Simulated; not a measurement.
# Atoms in LiNbO₃

LiNbO₃ in the trigonal space group R3c, a = 5.134 Å and c = 13.827 Å. The picture shows the structure after relaxing cell and atoms with PBEsol.

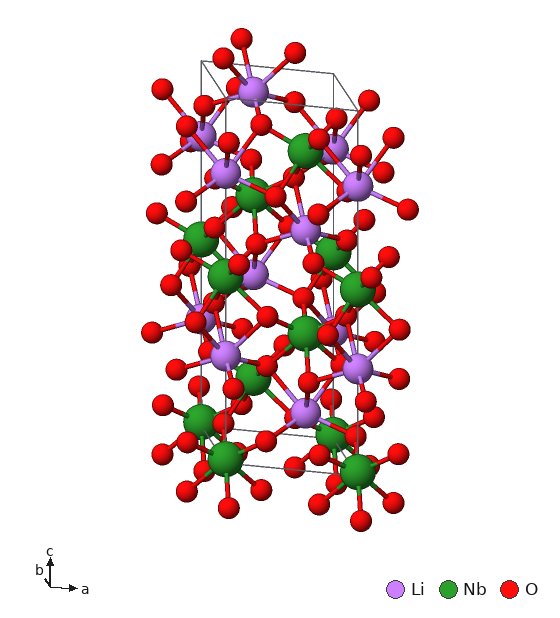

The frame is the conventional cell. Atoms beyond the cell are drawn where they complete the neighbours of those inside.

**How many O atoms surround each Li, and how far away?** Six O, three at 2.05 Å and three at 2.24 Å.

**By how many O atoms is Nb surrounded, and in which shape?** Six O, at the corners of a distorted octahedron, three at 1.88 Å and three at 2.12 Å.

**And seen from O: to which atoms is it bound?** To two Li and two Nb.

Run time: 2.8 min on 4 threads of Arm Neoverse V2, shared host (cell relaxation, PBEsol, LiNbO3, 20 atoms, k-mesh 6×6×3, cutoff 420 eV).
